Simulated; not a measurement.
# Band gap of SnS2 (P6_3mc) from density functionals to GW, part 2 of 2

Wanted: a ladder of band gaps for SnS2 (P6_3mc), from density functionals to G0W0.

Density functionals, hybrids and G0W0, plane waves, PAW. Known limits of the many-body steps: finite bands, screening cutoff and k mesh; no spin-orbit coupling in G0W0.

So far. Step 5 (PBE0 on the 6×6×2 mesh): Over mesh and listed points the gap is 2.935 eV, from k = (0.000, 0.167, 0.000) to k = (0.500, 0.000, 0.000). The least direct gap found is 3.164 eV, at k = (0.500, 0.000, 0.000). PBE0 against HSE06: 2.935 − 2.244 = +0.691 eV, with the same mesh, files and cutoff, and both edges at the same k points.

In doubt: masses and optical values from hybrid runs of this build are listed as unsure (steps 7, 8), which bears on the screening that GW takes from such a start.

## (7) G0W0@HSE06, 6×6×2 mesh, 497 empty bands, screening to 132 eV, PAW set soft_1 files

This step: G0W0 on HSE06, plane waves, PAW; PAW set soft_1.

input.yaml

```yaml
crystal:
  lattice:
    - [3.6758468805, 0.0, 0.0]
    - [-1.8379234402, 3.1833767789, 0.0]
    - [0.0, 0.0, 12.33894862]
  atoms:
    - { symbol: Sn, position: [0.33333333, 0.66666667, 0.62501007] }
    - { symbol: Sn, position: [0.66666667, 0.33333333, 0.12501007] }
    - { symbol: S, position: [0.66666667, 0.33333333, 0.74340412] }
    - { symbol: S, position: [0.33333333, 0.66666667, 0.24340412] }
    - { symbol: S, position: [0.0, 0.0, 0.00658781] }
    - { symbol: S, position: [0.0, 0.0, 0.50658781] }
kpoints:
  mp_grid: { grid: [6, 6, 2] }
hamiltonian:
  xc: hse06
  pseudopotentials: { kind: paw, paw: { folder: soft_1 } }
scf:
  occupations: { method: fixed }
gw:
  n_empty_bands: 497
  ecut_chi: 132
  qp_bands: [v2, c2]
  qp_kpoints: band_edges
  screening: { model: contour_deformation }
```

Started as:

```sh
> dft run input.yaml --threads 4 --pin off --max-ram 138240MiB --backend cuda --events-out ev --progress --plain --runs-dir out --devices 1 --max-vram 26GiB
```

Numbers of over 12 decimals in the logs are rounded to 6 here.

What it wrote:

```text
GPUs: using 1 of 1 available (devices: 1).
[...]
GPU FFT provider: cuFFT
GPU libraries: cuBLAS 13.8.2, cuFFT 12.4.0, cuSOLVER 12.3.4
Crystal: 6 atoms, lattice volume = 144.386 Å³
Basis set: ecut = 420 eV, 2837 PW (Γ)
Bands: 32, of which v1, the nominal top of the filled ones, is band 26 counted from 1 (25 counted from 0)
Symmetry: 12 space group operations
[...]
k-points: 14 of 72
[...]
1    27      8.5047   -11.6347    -3.5889   -15.3888  0.8041     8.6701     8.6698  root
     1    28      8.5047   -11.6347    -3.5889   -15.3888  0.8041     8.6701     8.6698  root
[...]
12    25      4.2431   -17.7386     2.0479   -15.4168  0.7619     3.9681     3.9693  root
    12    26      4.6380   -18.1940     1.9409   -15.9908  0.7657     4.3747     4.3757  root
    12    27      8.7226   -10.9271    -3.6896   -14.8477  0.7896     8.9542     8.9536  root
    12    28      8.7226   -10.9271    -3.6896   -14.8477  0.7896     8.9542     8.9536  root
[key lines of the parts left out:]
Free energy (F): -15669.509097 eV
Fermi energy:    5.024672 eV
```

The job ended after 65 s (1 × NVIDIA H100 80GB HBM3 (shared by 3 runs) with 4 threads of AMD EPYC 7R13 (Zen 3), shared host; peak memory 2.2 GiB; 86 s of CPU time).

Numbers from this step:

| Property | Result |
| --- | --- |
| bands summed | 523 |
| RPA ε∞ on this mesh (eigenvalues) | 3.763, 6.064, 6.064 |
| plane waves in the screening matrix | 497 |
| G0W0 gap over the corrected points | 2.658 eV |
| k of the valence top | 0, 0.1667, 0 |
| k of the conduction bottom | 0, -0.5, 0 |
| starting gap on the mesh | 2.244 eV |
| Z at the valence top | 0.7725 |
| Z at the conduction bottom | 0.8068 |
| least direct G0W0 gap over the corrected points | 2.891 eV |

Over 13 of 14 irreducible mesh points the G0W0 gap is 2.658 eV, from k = (0.000, 0.167, 0.000) to k = (0.000, -0.500, 0.000). The HSE06 gap of this run on the mesh is 2.244 eV. The two states that bound the G0W0 gap lie that far apart at the start, so the correction of the gap is 2.658 − 2.244 = +0.414 eV. G0W0@HSE06 against G0W0@LDA with 523 bands (a further run, in the table below): 2.658 − 2.150 = +0.508 eV, with the same mesh, files and cutoffs, and both edges at the same k points.

## (8) G0W0@PBE0, 6×6×2 mesh, 497 empty bands, screening to 132 eV, PAW set soft_1 files

This step: G0W0 on PBE0, plane waves, PAW; PAW set soft_1.

Changes to input.yaml since step 7:

```diff
@@ -15,3 +15,3 @@
 hamiltonian:
-  xc: hse06
+  xc: pbe0
   pseudopotentials: { kind: paw, paw: { folder: soft_1 } }
```

What it wrote:

```text
GPUs: using 1 of 1 available (devices: 1).
[...]
GPU FFT provider: cuFFT
GPU libraries: cuBLAS 13.8.2, cuFFT 12.4.0, cuSOLVER 12.3.4
Crystal: 6 atoms, lattice volume = 144.386 Å³
Basis set: ecut = 420 eV, 2837 PW (Γ)
Bands: 32, of which v1, the nominal top of the filled ones, is band 26 counted from 1 (25 counted from 0)
Symmetry: 12 space group operations
[...]
k-points: 14 of 72
[...]
1    27      8.8248   -11.5994    -3.5291   -15.0551  0.8175     8.7515     8.7514  root
     1    28      8.8248   -11.5994    -3.5291   -15.0551  0.8175     8.7515     8.7514  root
[...]
12    25      3.8584   -17.7556     1.9279   -15.8144  0.7798     3.8452     3.8452  root
    12    26      4.2624   -18.2052     1.8295   -16.3725  0.7826     4.2593     4.2593  root
    12    27      9.0862   -10.8979    -3.6009   -14.4608  0.8051     9.0483     9.0483  root
    12    28      9.0862   -10.8979    -3.6009   -14.4608  0.8051     9.0483     9.0483  root
[key lines of the parts left out:]
Free energy (F): -15668.785277 eV
Fermi energy:    4.664641 eV
```

It took 81 s on 1 × NVIDIA H100 80GB HBM3 (shared by 3 runs) with 4 threads; peak memory 2.2 GiB; 94 s of CPU time.

This step gave:

```yaml
bands_summed: 523
rpa_eps_infinity_on_this_mesh_eigenvalues: 3.519, 5.479, 5.479
plane_waves_in_the_screening_matrix: 497
g0w0_gap_over_the_corrected_points: 2.832 eV
k_of_the_valence_top: 0, 0.1667, 0
k_of_the_conduction_bottom: 0, -0.5, 0
starting_gap_on_the_mesh: 2.935 eV
z_at_the_valence_top: 0.7884
z_at_the_conduction_bottom: 0.8205
least_direct_g0w0_gap_over_the_corrected_points: 3.069 eV
```

Over 13 of 14 irreducible mesh points the G0W0 gap is 2.832 eV, from k = (0.000, 0.167, 0.000) to k = (0.000, -0.500, 0.000). The PBE0 gap of this run on the mesh is 2.935 eV. The two states that bound the G0W0 gap lie that far apart at the start, so the correction of the gap is 2.832 − 2.935 = −0.103 eV. G0W0@PBE0 against G0W0@HSE06 with 523 bands: 2.832 − 2.658 = +0.174 eV, with the same mesh, files and cutoffs, and both edges at the same k points. The program's warnings for this run: coarse exchange mesh.

## (9) The ladder

Each gap is the least one over the points named; times are wall times on shared hosts, not benchmarks. A G0W0 time includes the run's own self-consistent start. Runs with listed points see these and the mesh alone, so an edge that moves elsewhere is missed. Rows marked * are further runs, not shown as steps, whose inputs differ from the G0W0 step on the same start in the columns given; solver thresholds can differ too. Symmetry makes (0.500, 0.000, 0.000) and (0.000, -0.500, 0.000) one point.

| level | mesh | files, cutoff | bands summed, screening | points | gap (eV) | valence top | conduction bottom | least direct gap (eV) | time |
| --- | --- | --- | --- | --- | --- | --- | --- | --- | --- |
| LDA | 12×12×2 | soft_1 PAW, 420 eV | - | mesh and path | 1.214 | (0.133, 0.133, 0.000) | (0.500, 0.000, 0.000) | 1.438 | 4.4 s |
| LDA+SOC | 12×12×2 | soft_1 PAW, 420 eV | - | mesh and listed points | 1.217 | (0.133, 0.133, 0.000) | (0.500, 0.000, 0.000) | 1.437 | 8.5 s |
| HSE06 | 6×6×2 | soft_1 PAW, 420 eV | - | mesh and listed points | 2.244 | (0.000, 0.167, 0.000) | (0.500, 0.000, 0.000) | 2.466 | 25 s |
| PBE0 | 6×6×2 | soft_1 PAW, 420 eV | - | mesh and listed points | 2.935 | (0.000, 0.167, 0.000) | (0.500, 0.000, 0.000) | 3.164 | 21 s |
| G0W0@LDA* | 6×6×2 | soft_1 PAW, 420 eV | 201, 66 eV | 13 of 14 irreducible mesh points | 2.101 | (0.000, 0.167, 0.000) | (0.000, -0.500, 0.000) | 2.337 | 18 s |
| G0W0@LDA* | 6×6×2 | soft_1 PAW, 420 eV | 523, 132 eV | 13 of 14 irreducible mesh points | 2.150 | (0.000, 0.167, 0.000) | (0.000, -0.500, 0.000) | 2.373 | 30 s |
| G0W0@LDA | 6×6×2 | soft_1 PAW, 420 eV | 1095, 220 eV | 13 of 14 irreducible mesh points | 2.169 | (0.000, 0.167, 0.000) | (0.000, -0.500, 0.000) | 2.386 | 76 s |
| G0W0@HSE06 | 6×6×2 | soft_1 PAW, 420 eV | 523, 132 eV | 13 of 14 irreducible mesh points | 2.658 | (0.000, 0.167, 0.000) | (0.000, -0.500, 0.000) | 2.891 | 65 s |
| G0W0@PBE0 | 6×6×2 | soft_1 PAW, 420 eV | 523, 132 eV | 13 of 14 irreducible mesh points | 2.832 | (0.000, 0.167, 0.000) | (0.000, -0.500, 0.000) | 3.069 | 81 s |

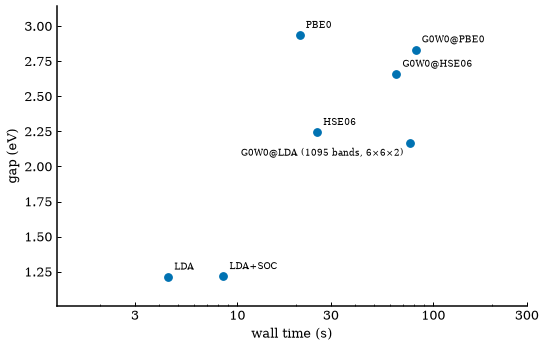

Gap against wall time for the runs shown as steps.

## (10) Summary of results

- LDA, over mesh and path: 1.214 eV
- LDA+SOC, over mesh and listed points: 1.217 eV
- HSE06, over mesh and listed points: 2.244 eV
- PBE0, over mesh and listed points: 2.935 eV
- G0W0@LDA (1095 bands, 6×6×2), over 13 of 14 irreducible mesh points: 2.169 eV
- G0W0@HSE06, over 13 of 14 irreducible mesh points: 2.658 eV
- G0W0@PBE0, over 13 of 14 irreducible mesh points: 2.832 eV
- known limits: finite bands, screening cutoff and k mesh; no spin-orbit coupling in G0W0

The rows run from 1.214 eV (LDA) to 2.935 eV (PBE0). They differ in mesh, bands and screening cutoff of G0W0 and the points over which the gap was sought as well as in level, so only pairs that share these are like for like. LDA+SOC against LDA: 1.217 − 1.214 = +0.003 eV, with the same mesh, set of files (read in its fully relativistic form for the spin-orbit run) and cutoff, and both edges at the same k points. The spin-orbit run sees mesh and listed points alone, so its gap is an upper bound: the coupling can move an edge off these points, the more so as this crystal has no centre of inversion, and the change over the zone, its sign included where it is small, is not known. PBE0 against HSE06: 2.935 − 2.244 = +0.691 eV, with the same mesh, files and cutoff, and both edges at the same k points. G0W0@HSE06 against G0W0@LDA with 523 bands: 2.658 − 2.150 = +0.508 eV, with the same mesh, files and cutoffs, and both edges at the same k points. G0W0@PBE0 against G0W0@HSE06 with 523 bands: 2.832 − 2.658 = +0.174 eV, with the same mesh, files and cutoffs, and both edges at the same k points. G0W0@LDA (1095 bands, 6×6×2) moves the gap of its own start on the mesh by 2.169 − 1.229 = +0.940 eV, with other states at the edges (they lie 1.235 eV apart at the start). Over mesh and path, LDA puts the valence top at k = (0.133, 0.133, 0.000), where no G0W0 correction was computed. The G0W0 gap over the whole zone is therefore not known from this run; at its settings it can only be equal to or under the 2.169 eV found, and no correction is carried over from another point. For the start itself the gap is 1.214 eV over mesh and path and 1.229 eV on the mesh of the G0W0 run, in runs that differ in mesh (12×12×2 and 6×6×2). G0W0@HSE06 moves the gap of its own start on the mesh by 2.658 − 2.244 = +0.414 eV, between the same two levels. Both edges that HSE06 shows over mesh and listed points lie at k points where levels were corrected. Levels at other points were not corrected, so a lower G0W0 gap elsewhere in the zone is not ruled out. G0W0@PBE0 moves the gap of its own start on the mesh by 2.832 − 2.935 = −0.103 eV, between the same two levels. Both edges that PBE0 shows over mesh and listed points lie at k points where levels were corrected. Levels at other points were not corrected, so a lower G0W0 gap elsewhere in the zone is not ruled out. What spin-orbit coupling does to the G0W0 levels was not computed, so no sum with the G0W0 gap is formed. For G0W0@LDA: from 201 bands and 66 eV to 1095 bands and 220 eV the gap moves by 2.169 − 2.101 = +0.068 eV (rung by rung 2.101, 2.150, 2.169 eV); bands and screening cutoff rise together, so their parts are not told apart. A line in one over the bands through the two highest rungs gives 2.169 + (2.169 − 2.150) × 523 / (1095 − 523) = 2.186 eV, and through the pair below 2.150 + (2.150 − 2.101) × 201 / (523 − 201) = 2.181 eV. The two agree within 0.03 eV and the same two states bound the gap in each rung, so 2.186 eV is taken as an estimate of the limit on this mesh. The other G0W0 rows are shown at one basis each (523 bands), so their distance from the limit is not known here. For G0W0@PBE0: the program's warnings for this run: coarse exchange mesh. The G0W0 runs are scalar-relativistic. No pair of G0W0 runs that differ in the mesh alone is shown (6×6×2 is a supercell whose nearest images lie 22 Å apart), so the error from the mesh is not known here. G0W0@LDA runs of this series with other atomic data on the same mesh, not shown as steps, give 2.151 eV (hard PAW, 640 eV, 531 bands, screening to 132 eV; the table's row with the same empty bands and screening cutoff has 2.150 eV); where bands and cutoffs differ too, the part of the files is not isolated.

[Paths, hosts, dates, memory and timing lines, banners, echoed tables and standing remarks are left out of the program output.]

[Logs are printed without paths, hosts, clocks, repeated set-up lines and the standing remarks that a program may print on its own settings, such as how far it seeks lower states.]

[Runs of the session that timed out or met a known fault of the program may be left out.]

[Cells called generated may have been cut or substituted from an entry of the Crystallography Open Database or the Materials Project.]

[Hosts, paths, dates, database ids (printed as entryN), source tags and the programs' standing remarks are cut or masked in the printed files.]

[Where an RPA ε∞ is given, it is that of the G0W0 mesh and is not shown converged in it. Names of k-points follow the symmetry that the program found, which can be lower than the space group named. Band edges on a path are those of the sampled points; other points can move an edge, and change direct to indirect where valleys lie close.]

[Hybrid gaps are those of their k-mesh and are not shown converged in it.]
